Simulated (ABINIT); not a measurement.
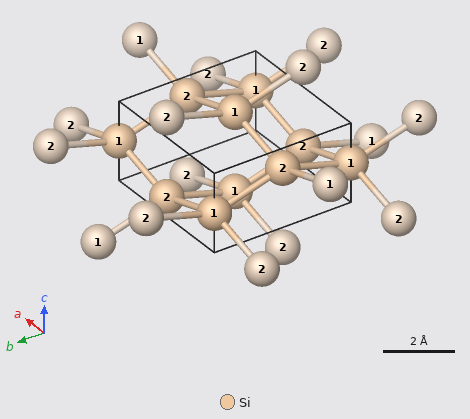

The structure as given in the input (ball-and-stick view of the cell 2 times as large as that of the calculation, set on its symmetry axes, seen at an oblique angle; neighbours outside the cell are drawn fainter; atoms are numbered from 1 in the order of the input).

Single-point calculation, with input and output: Si

The run: single-point calculation of Si (I4₁/amd, 2 atoms in the cell). Method and program: Kohn-Sham DFT of a periodic cell, PBEsol, PseudoDojo NC SR PBEsol v0.4.1 standard, no spin polarisation (ABINIT 10.8.3).

The structure derives from a Materials Project entry.

### Input file
```
# Pseudopotentials
pp_dirpath "./"
pseudos "Si.upf"

# Structure
acell 6.8171093202 6.8171093202 6.8171093202
rprim
    -0.6573525500     0.6573525500     0.3684769329
     0.6573525500    -0.6573525500     0.3684769329
     0.6573525500     0.6573525500    -0.3684769329
ntypat 1
znucl 14
natom 2
typat 1 1
xred
     0.5000000000     0.5000000000     0.0000000000
     0.2500000000     0.7500000000     0.5000000000

# Plane-wave basis
ecut 380.959407 eV

# k points
kptopt 1
ngkpt 8 8 8
nshiftk 1
shiftk 0.0 0.0 0.0

# Exchange and correlation
ixc -116133

# Bands and occupations
nband 8
occopt 3
tsmear 0.05 eV

# SCF cycle
nstep 100
tolvrs 1.0e-10

# Output
iomode 3
prtwf 0
prteig 0
prtebands 0
enunit 2
prtden 1
prtvha 1
prtvclmb 1
prtpot 1
prtelf 1
```

Run on 1 thread of Arm Neoverse V1, 24 GiB of memory available, shared host.

Launch command:
```bash
abinit run.abi > log 2>&1
```

### Log
```
.Version 10.8.3 of ABINIT
 Symmetries : space group I4_1/a m d (#141); Bravais tI (body-center tetrag.)
================================================================================
 Values of the parameters that define the memory need of the present run
     intxc =       0    ionmov =       0      iscf =       7    lmnmax =       6
     lnmax =       6     mgfft =      24  mpssoang =       3    mqgrid =    3001
     natom =       2  nloc_mem =       1    nspden =       1   nspinor =       1
    nsppol =       1      nsym =      16    n1xccc =    2501    ntypat =       1
    occopt =       3   xclevel =       2
       mpw =         516          nfft =       13824          nkpt =          59
================================================================================
================================================================================

--------------------------------------------------------------------------------
------------- Echo of variables that govern the present computation ------------
--------------------------------------------------------------------------------
 -outvars: echo values of preprocessed input variables --------
            acell      6.8171093202E+00  6.8171093202E+00  6.8171093202E+00 Bohr
              amu      2.80855000E+01
             ecut      1.40000000E+01 Hartree
           enunit           2
                       outvar_i_n : Printing only first  50 k-points.
              ixc     -116133
                       outvar_i_n : Printing only first  50 k-points.
         kptrlatt        8    0    0      0    8    0      0    0    8
          kptrlen      4.01911605E+01
            natom           2
            nband           8
            ngfft          24      24      24
             nkpt          59
            nstep         100
             nsym          16
           ntypat           1
                       prtocc : prtvol=0, do not print more k-points.
           occopt           3
        prtebands           0
           prteig           0
           prtelf           1
           prtpot           1
         prtvclmb           1
           prtvha           1
            prtwf           0
            rprim     -6.5735255000E-01  6.5735255000E-01  3.6847693290E-01
                       6.5735255000E-01 -6.5735255000E-01  3.6847693290E-01
                       6.5735255000E-01  6.5735255000E-01 -3.6847693290E-01
          spgroup         141
           tolvrs      1.00000000E-10
           tsmear      1.83746611E-03 Hartree
            typat      1  1
                       outvars : Printing only first  50 k-points.
           xangst     -3.8271464984E-17 -3.8271464984E-17  1.3292653888E+00
                       2.3713723030E+00  2.3500188930E-16  6.6463269442E-01
            xcart     -7.2322587257E-17 -7.2322587257E-17  2.5119475336E+00
                       4.4812441953E+00  4.4408920985E-16  1.2559737668E+00
             xred      5.0000000000E-01  5.0000000000E-01 -1.6138952511E-17
                       2.5000000000E-01  7.5000000000E-01  5.0000000000E-01
            znucl       14.00000

================================================================================

 chkinp: Checking input parameters for consistency.

================================================================================
== DATASET  1 ==================================================================

--- !DatasetInfo
iteration_state: {dtset: 1, }
dimensions: {natom: 2, nkpt: 59, mband: 8, nsppol: 1, nspinor: 1, nspden: 1, mpw: 516, }
cutoff_energies: {ecut:  14.0, pawecutdg:  -1.0, }
electrons: {nelect:   8.00000000E+00, charge:   0.00000000E+00, occopt:   3.00000000E+00, tsmear:   1.83746611E-03, }
meta: {optdriver: 0, ionmov: 0, optcell: 0, iscf: 7, paral_kgb: 0, }
...

 Real(R)+Recip(G) space primitive vectors, cartesian coordinates (Bohr,Bohr^-1):
 R(1)= -4.4812442  4.4812442  2.5119475  G(1)=  0.0000000  0.1115762  0.1990487
 R(2)=  4.4812442 -4.4812442  2.5119475  G(2)=  0.1115762  0.0000000  0.1990487
 R(3)=  4.4812442  4.4812442 -2.5119475  G(3)=  0.1115762  0.1115762  0.0000000
 Unit cell volume ucvol=  2.0177520E+02 bohr^3
 Angles (23,13,12)=  9.78034512E+01  9.78034512E+01  1.36756567E+02 degrees

 getcut: wavevector=  0.0000  0.0000  0.0000  ngfft=  24  24  24
         ecut(hartree)=     14.000   => boxcut(ratio)=   2.09330

--- Pseudopotential description ------------------------------------------------
- pspini: atom type   1  psp file is ./Si.upf
12 -116133 2 -1 1510                          pspcod,pspxc,lmax,lloc,mmax
     nproj     2     2     2

   1.25834986E+02                                ecore*ucvol(ha*bohr**3)
--------------------------------------------------------------------------------

================================================================================

--- !BeginCycle
iteration_state: {dtset: 1, }
solver: {iscf: 7, nstep: 100, nline: 4, wfoptalg: 0, }
tolerances: {tolvrs: 1.00E-10, }
...

     iter   Etot(hartree)      deltaE(h)  residm     vres2
 ETOT  1  -8.4467471550569    -8.447E+00 2.034E-02 4.293E-01
 ETOT  2  -8.4490162708436    -2.269E-03 4.433E-03 9.108E-03
 ETOT  3  -8.4490186785037    -2.408E-06 2.667E-03 6.333E-05
 ETOT  4  -8.4490187020383    -2.353E-08 5.552E-04 4.311E-07
 ETOT  5  -8.4490187021555    -1.172E-10 7.828E-04 1.758E-09
 ETOT  6  -8.4490187021559    -4.299E-13 6.561E-05 2.802E-12

 At SCF step    6       vres2   =  2.80E-12 < tolvrs=  1.00E-10 =>converged.

 Compute ELF
--------------------------------------------------------------------------------

 Compute kinetic energy density

 Compute gradient of the electron density
 Electron Localization Function (ELF) [min:0;max:1]
)     Maximum=    8.7257E-01  at reduced coord.    0.4167    0.6250    0.7917
)     Minimum=    1.4760E-06  at reduced coord.    0.5000    0.5000    0.0000
   Integrated=    9.8027E+01

--------------------------------------------------------------------------------
 End of ELF section

 Cartesian components of stress tensor (hartree/bohr^3)
  sigma(1 1)= -2.12311908E-05  sigma(3 2)=  0.00000000E+00
  sigma(2 2)= -2.12311908E-05  sigma(3 1)=  0.00000000E+00
  sigma(3 3)= -3.79411284E-05  sigma(2 1)=  0.00000000E+00

--- !ResultsGS
iteration_state: {dtset: 1, }
comment   : Summary of ground state results
lattice_vectors:
- [ -4.4812442,   4.4812442,   2.5119475, ]
- [  4.4812442,  -4.4812442,   2.5119475, ]
- [  4.4812442,   4.4812442,  -2.5119475, ]
lattice_lengths: [   6.81711,    6.81711,    6.81711, ]
lattice_angles: [ 97.803,  97.803, 136.757, ] # degrees, (23, 13, 12)
lattice_volume:   2.0177520E+02
convergence: {deltae: -4.299E-13, res2:  2.802E-12, residm:  6.561E-05, diffor: null, }
etotal    :  -8.44901870E+00
entropy   :   0.00000000E+00
fermie    :   2.86669689E-01
cartesian_stress_tensor: # hartree/bohr^3
- [ -2.12311908E-05,   0.00000000E+00,   0.00000000E+00, ]
- [  0.00000000E+00,  -2.12311908E-05,   0.00000000E+00, ]
- [  0.00000000E+00,   0.00000000E+00,  -3.79411284E-05, ]
pressure_GPa:   7.8852E-01
xred      :
- [  5.0000E-01,   5.0000E-01,  -1.6139E-17, Si]
- [  2.5000E-01,   7.5000E-01,   5.0000E-01, Si]
cartesian_forces: # hartree/bohr
- [ -0.00000000E+00,  -0.00000000E+00,  -0.00000000E+00, ]
- [ -0.00000000E+00,  -0.00000000E+00,  -0.00000000E+00, ]
force_length_stats: {min:   0.00000000E+00, max:   0.00000000E+00, mean:   0.00000000E+00, }
...

 Integrated electronic density in atomic spheres:
 ------------------------------------------------
 Atom  Sphere_radius  Integrated_density
    1        2.00000          1.72834368
    2        2.00000          1.72834368
================================================================================

 ----iterations are completed or convergence reached----

 Mean square residual over all n,k,spin=   64.256E-08; max=  65.609E-06
 reduced coordinates (array xred) for    2 atoms
       0.500000000000      0.500000000000     -0.000000000000
       0.250000000000      0.750000000000      0.500000000000
 rms dE/dt=  0.0000E+00; max dE/dt=  0.0000E+00; dE/dt below (all hartree)
    1       0.000000000000      0.000000000000      0.000000000000
    2       0.000000000000      0.000000000000      0.000000000000

 cartesian coordinates (angstrom) at end:
    1     -0.00000000000000    -0.00000000000000     1.32926538883756
    2      2.37137230301536     0.00000000000000     0.66463269441878

 cartesian forces (hartree/bohr) at end:
    1     -0.00000000000000    -0.00000000000000    -0.00000000000000
    2     -0.00000000000000    -0.00000000000000    -0.00000000000000
 frms,max,avg= 0.0000000E+00 0.0000000E+00   0.000E+00  0.000E+00  0.000E+00 h/b

 cartesian forces (eV/Angstrom) at end:
    1     -0.00000000000000    -0.00000000000000    -0.00000000000000
    2     -0.00000000000000    -0.00000000000000    -0.00000000000000
 frms,max,avg= 0.0000000E+00 0.0000000E+00   0.000E+00  0.000E+00  0.000E+00 e/A
 length scales=  6.817109320200  6.817109320200  6.817109320200 bohr
              =  3.607458894037  3.607458894037  3.607458894037 angstroms
 Fermi (or HOMO) energy (hartree) =   0.28667   Average Vxc (hartree)=  -0.39946
 Eigenvalues (hartree) for nkpt=  59  k points:
 kpt#   1, nband=  8, wtk=  0.00195, kpt=  0.0000  0.0000  0.0000 (reduced coord)
  -0.22600    0.19548    0.19548    0.22140    0.34048    0.56305    0.61978    0.62026
      occupation numbers for kpt#   1
   2.00000    2.00000    2.00000    2.00000    0.00000    0.00000    0.00000    0.00000
 prteigrs : prtvol=0 or 1, do not print more k-points.

 Fermi (or HOMO) energy (eV) =   7.80068   Average Vxc (eV)= -10.86997
 Eigenvalues (   eV  ) for nkpt=  59  k points:
 kpt#   1, nband=  8, wtk=  0.00195, kpt=  0.0000  0.0000  0.0000 (reduced coord)
  -6.14966    5.31937    5.31937    6.02453    9.26505   15.32148   16.86515   16.87820
 prteigrs : prtvol=0 or 1, do not print more k-points.

--- !EnergyTerms
iteration_state     : {dtset: 1, }
comment             : Components of total free energy in Hartree
kinetic             :  3.13846345406816E+00
hartree             :  8.37411043507204E-02
xc                  : -3.12789155496419E+00
Ewald energy        : -9.82209177556770E+00
psp_core            :  6.23639518227736E-01
local_psp           : -5.63419254970460E-01
non_local_psp       :  1.21887410293166E+00
internal            : -8.44868440592408E+00
'-kT*entropy'       : -3.34296231829047E-04
total_energy        : -8.44901870215591E+00
total_energy_eV     : -2.29909511303881E+02
band_energy         :  6.62754675825649E-01
...

 Cartesian components of stress tensor (hartree/bohr^3)
  sigma(1 1)= -2.12311908E-05  sigma(3 2)=  0.00000000E+00
  sigma(2 2)= -2.12311908E-05  sigma(3 1)=  0.00000000E+00
  sigma(3 3)= -3.79411284E-05  sigma(2 1)=  0.00000000E+00

-Cartesian components of stress tensor (GPa)         [Pressure=  7.8852E-01 GPa]
- sigma(1 1)= -6.24643200E-01  sigma(3 2)=  0.00000000E+00
- sigma(2 2)= -6.24643200E-01  sigma(3 1)=  0.00000000E+00
- sigma(3 3)= -1.11626654E+00  sigma(2 1)=  0.00000000E+00

== END DATASET(S) ==============================================================
================================================================================

 -outvars: echo values of variables after computation  --------
            acell      6.8171093202E+00  6.8171093202E+00  6.8171093202E+00 Bohr
           etotal     -8.4490187022E+00
            fcart     -0.0000000000E+00 -0.0000000000E+00 -0.0000000000E+00
                      -0.0000000000E+00 -0.0000000000E+00 -0.0000000000E+00
            rprim     -6.5735255000E-01  6.5735255000E-01  3.6847693290E-01
                       6.5735255000E-01 -6.5735255000E-01  3.6847693290E-01
                       6.5735255000E-01  6.5735255000E-01 -3.6847693290E-01
           strten     -2.1231190825E-05 -2.1231190825E-05 -3.7941128405E-05
                       0.0000000000E+00  0.0000000000E+00  0.0000000000E+00
           xangst     -3.8271464984E-17 -3.8271464984E-17  1.3292653888E+00
                       2.3713723030E+00  2.3500188930E-16  6.6463269442E-01
             xred      5.0000000000E-01  5.0000000000E-01 -1.6138952511E-17
                       2.5000000000E-01  7.5000000000E-01  5.0000000000E-01
 Calculation completed.
```

### Summary

```tsv
quantity	value
outcome	converged
space group (tolerance 0.01 Å)	I4₁/amd (141)
electrons treated	8
free energy	−229.9095 eV
Fermi energy	7.801 eV
gap on the k-point mesh	none (metallic)
pressure	0.79 GPa
largest force (length of the vector)	under 0.001 eV/Å
wall time	6.1 s
peak memory	0.07 GiB
```

### Notes

Points of doubt noted for this run: cutoff too low for stress.
